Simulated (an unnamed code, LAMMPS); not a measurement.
# Na+ BF4- in diglyme at 300 K (144 atoms) in motion

How do the atoms of Na+ BF4- in diglyme at 300 K (144 atoms) move, and what local order do they keep?

Program: the unnamed code. Level of theory: Kohn-Sham DFT, PBE+D3(BJ), PAW (set soft_2), plane waves. Results are calculated unless marked as measured.

### Step 1. The structure

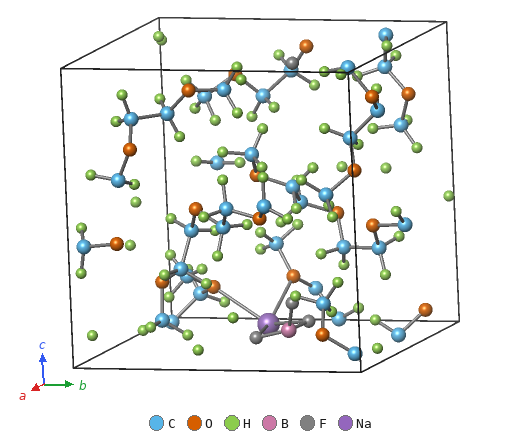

The cell as given, slightly off an axis (carbon blue, oxygen orange, hydrogen green, boron pink, fluorine grey, sodium purple). Bonds to atoms that aren't drawn are left out. Some periodic images of atoms are drawn too.

The cell holds 144 atoms: 36 C, 18 O, 84 H, 1 B, 4 F and 1 Na. Cell: a = 11.480 Å, b = 11.480 Å, c = 11.480 Å, α = 90.0°, β = 90.0°, γ = 90.0°. 6 diglyme, 1 Na+, 1 BF4- placed at random, at 1 g/cm³; overlaps pushed apart, then 10 ps at 550 K with stiff harmonic cages for PF6 and BF4 with UFF radii; Joung-Cheatham ions (J. Phys. Chem. B 112, 9020 (2008)); MMFF94 bonds, angles, torsions, charges and radii (Halgren, J. Comput. Chem. 17, 490 (1996)) in harmonic and 12-6 forms; charges of ions scaled by 0.8. Snapshot after 30 ps at 300 K and fixed volume.

What the set-up can't give: The network of contacts between molecules at the start is that of the classical potential that made the cell. The density was typed from a rule of thumb and may lie off the real one at this temperature. The Brillouin zone is sampled at Γ only, in a cell whose shortest periodic width is 11 Å.

### Step 2. How the cell was made

A classical potential makes the cell.

This step: classical MD, stiff harmonic cages for PF6 and BF4 with UFF radii; Joung-Cheatham ions (J. Phys. Chem. B 112, 9020 (2008)); MMFF94 bonds, angles, torsions, charges and radii (Halgren, J. Comput. Chem. 17, 490 (1996)) in harmonic and 12-6 forms; charges of ions scaled by 0.8 (LAMMPS 22 Jul 2025 - Update 4).

File in.lmp:

```
# Na+ BF4- in diglyme
units real
atom_style full
boundary p p p
bond_style harmonic
angle_style harmonic
dihedral_style opls
improper_style harmonic
special_bonds lj 0 0 0.5 coul 0 0 0.75
read_data data.lmp
neigh_modify delay 0 every 1 check yes one 4000
comm_modify cutoff 12.0
timestep 0.5
thermo_style custom step time temp pe press density
thermo_modify norm yes
# push overlapping molecules apart
pair_style soft 2.6
pair_coeff * * 0.0
variable a equal ramp(1,60)
fix ad all adapt 1 pair soft a * * v_a
velocity all create 550 73474 mom yes dist gaussian
fix lim all nve/limit 0.03
fix lan all langevin 550 550 50 73475 zero yes
thermo 1000
run 3000 post no
unfix ad
pair_style lj/cut/coul/long 9.0
pair_modify mix arithmetic tail yes
pair_coeff 1 1 0.0678 3.3680   # C
pair_coeff 2 2 0.0763 3.0430   # O
pair_coeff 3 3 0.0216 2.5400   # H
pair_coeff 4 4 0.1800 3.6375   # B
pair_coeff 5 5 0.0500 2.9970   # F
pair_coeff 6 6 0.3526 2.1595   # Na
# [... 18 lines left out ...]
compute msd all msd com yes
thermo 7500
fix md all nvt temp 300 300 100
run 30000 post no
print "== T300: mean square displacement over the hold $(c_msd[4]:%.2f) A^2"
unfix md
uncompute msd
write_dump all custom T300.dump id type xs ys zs modify sort id
```

Started as:

```bash
lmp -in in.lmp -log none -nocite
```

Numbers of over 12 decimals in the logs are rounded to 6 here.

The program printed:

```text
LAMMPS (22 Jul 2025 - Update 4)
Reading data file ...
  orthogonal box = (0 0 0) to (11.48032 11.48032 11.48032)
  144 atoms
  orthogonal box = (0 0 0) to (11.48032 11.48032 11.48032)
  142 bonds
  234 angles
  216 dihedrals
WARNING: Bond/angle/dihedral extent > half of periodic box length
   Step          Time           Temp          PotEng         Press         Density
         0   0              550            0.80177933    -1056.6994      1.0040003
      1000   500            497.76264      2.1475089      19620.481      1.0040003
      2000   1000           462.3457       2.3152633      27767.495      1.0040003
[... 46 lines left out ...]
WARNING: Bond/angle/dihedral extent > half of periodic box length
   Step          Time           Temp          PotEng         Press         Density
[... 2 lines left out ...]
     30000   29000          289.87891      1.1829676     -101.19552      1.0040003
     37500   36500          299.75736      1.3562908     -1512.8215      1.0040003
     45000   44000          330.50455      1.1886753     -3432.8077      1.0040003
     47000   46000          291.66787      1.2204535     -2490.4818      1.0040003
WARNING: Bond/angle/dihedral extent > half of periodic box length
== T300: mean square displacement over the hold 13.01 A^2
```

The input also reads data.lmp (atoms, bonds and types; not printed here).

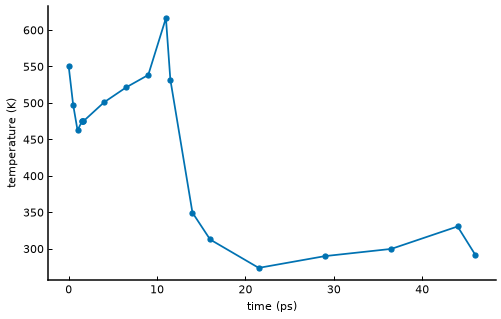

Temperature against time.

### Step 3. Single point at the start

A single point comes first, to see the forces before anything moves.

File input.yaml:

```yaml
crystal:
  lattice:
    - [11.48032, 0.0, 0.0]
    - [0.0, 11.48032, 0.0]
    - [0.0, 0.0, 11.48032]
  atoms:
    - { symbol: C, position: [0.96618, 0.0427, 0.39953] }
    - { symbol: O, position: [0.9859, 0.16426, 0.41445] }
    - { symbol: C, position: [0.03469, 0.19327, 0.52417] }
    - { symbol: C, position: [0.95016, 0.16637, 0.62038] }
    - { symbol: O, position: [0.9795, 0.22159, 0.72871] }
    - { symbol: C, position: [0.88931, 0.19877, 0.81461] }
    - { symbol: C, position: [0.79104, 0.29058, 0.81784] }
    - { symbol: O, position: [0.82364, 0.37984, 0.90189] }
    - { symbol: C, position: [0.74208, 0.47445, 0.89213] }
    - { symbol: H, position: [0.95484, 0.02515, 0.30933] }
    - { symbol: H, position: [0.88534, 0.00828, 0.44808] }
    - { symbol: H, position: [0.03942, 0.99607, 0.42542] }
    - { symbol: H, position: [0.05726, 0.27992, 0.53026] }
    - { symbol: H, position: [0.11535, 0.14867, 0.54272] }
    - { symbol: H, position: [0.8665, 0.1926, 0.59358] }
    - { symbol: H, position: [0.94346, 0.06948, 0.63583] }
    - { symbol: H, position: [0.9258, 0.18379, 0.90191] }
    - { symbol: H, position: [0.8281, 0.12586, 0.79582] }
    - { symbol: H, position: [0.71685, 0.24139, 0.85377] }
    - { symbol: H, position: [0.77592, 0.32543, 0.73907] }
    - { symbol: H, position: [0.65524, 0.44458, 0.8787] }
    - { symbol: H, position: [0.75477, 0.52783, 0.97021] }
    - { symbol: H, position: [0.76268, 0.52501, 0.81876] }
    - { symbol: C, position: [0.19448, 0.89438, 0.68681] }
    - { symbol: O, position: [0.23645, 0.93942, 0.7984] }
    - { symbol: C, position: [0.21463, 0.85372, 0.88417] }
    - { symbol: C, position: [0.27787, 0.88389, 0.00084] }
    - { symbol: O, position: [0.2136, 0.95894, 0.07468] }
    - { symbol: C, position: [0.19912, 0.06996, 0.01939] }
    - { symbol: C, position: [0.15387, 0.15759, 0.1077] }
    - { symbol: O, position: [0.24469, 0.2357, 0.14664] }
    - { symbol: C, position: [0.3465, 0.18108, 0.19921] }
    [... 106 atom lines left out ...]
    - { symbol: B, position: [0.49851, 0.57983, 0.04992] }
    - { symbol: F, position: [0.37647, 0.6078, 0.05938] }
    - { symbol: F, position: [0.53628, 0.64452, 0.94763] }
    - { symbol: F, position: [0.49153, 0.46259, 0.02216] }
    - { symbol: F, position: [0.56323, 0.6183, 0.15194] }
    - { symbol: Na, position: [0.2622, 0.42768, 0.02792] }
kpoints:
  mp_grid: { grid: [1, 1, 1] }
hamiltonian:
  xc: pbe
  dispersion: d3bj
scf:
  occupations: { method: fixed }
output:
  forces: true
```

Started as:

```bash
dft run input.yaml --threads 4 --pin off --max-ram 8192MiB --backend cpu --events-out ev --progress --plain --runs-dir out
```

The program printed:

```text
Engine: dft, aarch64-unknown-linux-gnu
Pseudopotentials: kind: paw
Pseudopotential: C, paw, valence charge 4, recommended cutoff 420 eV (normal), C.paw
Pseudopotential: O, paw, valence charge 6, recommended cutoff 420 eV (normal), O.paw
Pseudopotential: H, paw, valence charge 1, recommended cutoff 420 eV (normal), H.paw
Pseudopotential: B, paw, valence charge 3, recommended cutoff 420 eV (normal), B.paw
Pseudopotential: F, paw, valence charge 7, recommended cutoff 420 eV (normal), F.paw
Pseudopotential: Na, paw, valence charge 9, recommended cutoff 420 eV (normal), Na.paw
[... 5 lines on functional and potentials left out ...]
Crystal: 144 atoms, lattice volume = 1513.080 Å³
Basis set: ecut = 420 eV, 29423 PW (Γ), exchange–correlation on 160×160×160 points (8 copies of the dense FFT grid, shifted against one another)
Bands: 332, of which v1, the nominal top of the filled ones, is band 188 counted from 1 (187 counted from 0)
Symmetry: 1 space group operations
Space group: P1 (ITA 1), of the structure as read, at distance tolerance 1.1e-4 Å
k-points: 1
[... 13 lines on functional and potentials left out ...]
Initial density: superposition of atomic densities (neutral atoms: chi_scale 0, normalization atom), corrected by the library's trained network
Initial wavefunctions: pseudopotential atomic-orbital guess
Functional: x = pbe(κ = 0.804, μ = 0.219515), c = pbe(β = 0.066725)
SCF iter   1: F=—  HF=-25461.659402 eV  |F-HF|=—  |Δ(HF+E_count)|=         —  Δρ=5.44e-3  dr2=5.45e-1  ethr=1.77e-3  ⟨swp⟩=5.0  Hψ=1058  notcnv=0  defer=142
preconditioner: auto → Resta (q_TF=auto, 2.163 Å⁻¹)  ε∞=2.2  [insulator: Δε(μ)=4.822 eV  Ē_g=16.522 eV  n_scr=250 (ndim 8)  ℏωp=18.4 eV  f_vac=0.277  ε∞_Penn≈2.2]
SCF iter   2: F=—  HF=-25461.565156 eV  |F-HF|=—  |Δ(HF+E_count)|=   9.42e-2  Δρ=2.96e-3  dr2=1.23e-1  ethr=1.45e-4  ⟨swp⟩=3.0  Hψ=511  notcnv=0  defer=142
SCF iter   3: F=—  HF=-25461.568814 eV  |F-HF|=—  |Δ(HF+E_count)|=   3.66e-3  Δρ=1.31e-3  dr2=3.53e-2  ethr=3.27e-5  ⟨swp⟩=3.0  Hψ=366  notcnv=0  defer=53
automatic band count: iteration 3 solves 243 bands in place of 332: the levels show a gap, and the empty bands left out lie too high to hold charge; the band table lists the bands solved (type scf.n_extra_bands for more)
SCF iter   4: F=—  HF=-25461.567945 eV  |F-HF|=—  |Δ(HF+E_count)|=   8.68e-4  Δρ=3.59e-4  dr2=2.90e-3  ethr=9.40e-6  ⟨swp⟩=3.0  Hψ=366  notcnv=0  defer=53
SCF iter   5: F=—  HF=-25461.568264 eV  |F-HF|=—  |Δ(HF+E_count)|=   3.19e-4  Δρ=1.52e-4  dr2=3.57e-4  ethr=7.71e-7  ⟨swp⟩=2.0  Hψ=359  notcnv=0  defer=53
SCF iter   6: F=—  HF=-25461.568257 eV  |F-HF|=—  |Δ(HF+E_count)|=   6.72e-6  Δρ=7.96e-5  dr2=7.56e-5  ethr=9.49e-8  ⟨swp⟩=2.0  Hψ=440  notcnv=0  defer=53
SCF iter   7: F=—  HF=-25461.568190 eV  |F-HF|=—  |Δ(HF+E_count)|=   6.79e-5  Δρ=2.31e-5  dr2=6.52e-6  ethr=2.01e-8  ⟨swp⟩=2.0  Hψ=382  notcnv=0  defer=53
SCF iter   8: F=—  HF=-25461.568190 eV  |F-HF|=—  |Δ(HF+E_count)|=   4.96e-7  Δρ=6.53e-6  dr2=5.69e-7  ethr=1.73e-9  ⟨swp⟩=2.0  Hψ=371  notcnv=0  defer=53
SCF iter   9: F=-25461.568190 eV  HF=-25461.568190 eV  |F-HF|=1.68e-8  |Δ(HF+E_count)|=   1.51e-7  Δρ=2.60e-6  dr2=8.06e-8  ethr=2.66e-11  ⟨swp⟩=5.0  Hψ=789  notcnv=0
SCF 1 converged in 9 iterations: F = -25461.568190 eV  dr2 = 8.06e-8
  greatest PAW one-centre occupation: 0.999 electrons in one spin orbital (limit 2), on the Na atom at site 143 (counted from 0), in its partial waves of l = 0
SCF converged after 9 iterations
Free energy (F): -25461.568190 eV
Harris-Foulkes:  -25461.568190 eV  (|F-HF|=1.68e-8)
Internal energy: -25461.568190 eV  (E = F + TS)
E sigma→0 (E₀):  -25461.568190 eV
Fermi energy:    -0.812056 eV
--- Per-component energies (eV) ---
  E_band       = -3300.837196
  E_kinetic    = 8612.758529
  E_local      = -32599.113557  (includes V_loc(G=0)·N_el)
  E_nonlocal   = 2404.056859
  E_hartree    = 12419.936286
  E_xc         = -4200.770696
  E_vxc        = -5302.416173  (∫ρ·V_xc dr)
  E_paw        = -7615.129077  (= ΣΔE_a)
  E_vpaw       = -1255.939700  (= ΣTr[D̂ρ^β])
  E_aug_tail   = -0.065125  (compensation charges beyond the density's cutoff)
  E_ewald      = -4477.016095
  E_disp       = -6.225313  (pairwise vdW)
  E_smearing   = -0.000000  (= −TS)
  E_closure    = -0.000000  (closes the sum)
  Σ components = -25461.568190   (vs F -25461.568190, Δ=0.00e0)
--- Forces (eV/Å), atoms counted from 1 ---
  atom   1  C     -2.26911130     0.67613590     0.95104362
  atom   2  O      0.15664754     0.29797968    -0.18061827
  atom   3  C     -0.75316858    -2.12414367     0.48749532
  atom   4  C      0.39751466    -1.57692100     1.25294813
  atom   5  O     -0.46503182    -0.45414217     0.44993634
  atom   6  C     -1.41991725     0.30092101    -0.87026331
  atom   7  C      2.36709071    -1.38443189     4.95218223
  atom   8  O     -0.82157884    -0.19796314    -0.75870866
  atom   9  C      1.28626513    -0.55981982     1.39155909
  atom  10  H     -0.32022775     0.03543544    -1.22102175
  atom  11  H      1.05289385     0.57207705    -0.55048930
  atom  12  H      1.79698753    -1.27789878     0.86719953
  atom  13  H      0.27461664     2.75273791    -0.50396133
  atom  14  H      0.81456583    -0.76088395    -0.22234581
[...]
atom 143  F     -0.80658805    -1.12302873    -1.38343891
  atom 144  Na     0.33299924     0.22203506     0.41625449
  max |Σ_I F_I| component: 1.71e-4 eV/Å
```

Elapsed: 8.6 s, on 4 threads of Arm Neoverse V2, shared host; peak memory 1.6 GiB; 31 s of CPU time.

In the SCF lines HF is the Harris–Foulkes energy and dr2 the Hartree energy of the density residual, in eV; the loop may stop once dr2 is under the threshold and the program's other checks hold. Hψ counts applications of the Hamiltonian.

The run gave:

```
free energy            : -25461.5682 eV
free energy per atom   : -176.8164 eV/atom
SCF cycles             : 9
r.m.s. force component : 0.8773 eV/Å
longest force          : 5.661 eV/Å
Fermi energy           : -0.8121 eV
```

The r.m.s. force component of 0.88 eV/Å sets the starting point.

Neighbours are counted within 1.34 Å (H-C), 1.85 Å (C-C), 1.73 Å (C-O), 2.98 Å (O-Na), 1.72 Å (F-B), 2.61 Å (F-Na).

Length of the force by element and coordination:

```csv
element,coordination,atoms,mean length of the force (eV/Å),spread,least,most
B,all,1,2.28,0,2.28,2.28
C,all,36,1.88,1.03,0.422,5.66
F,all,4,1.37,0.447,0.850,1.96
F,1,3,1.55,0.382,1.04,1.96
F,2,1,0.850,0,0.850,0.850
H,all,84,1.04,0.677,0.145,3.96
Na,all,1,0.578,0,0.578,0.578
O,all,18,1.03,0.498,0.382,2.08
O,2,14,1.03,0.485,0.382,2.08
O,3,4,1.04,0.542,0.533,1.82
```

(Part 1 of 3 ends here.)

[Logs are printed without paths, hosts, clocks, repeated set-up lines and the standing remarks that a program may print on its own settings, such as how far it seeks lower states.]

[Hosts, paths, dates, database ids (printed as entryN), source tags and the programs' standing remarks are cut or masked in the printed files.]

[The MMFF94 radii named for the starting cell were scaled by 0.96; in molecules described by MMFF94, hydrogen bound to N, O or S took a small fixed 12-6 site in their place.]
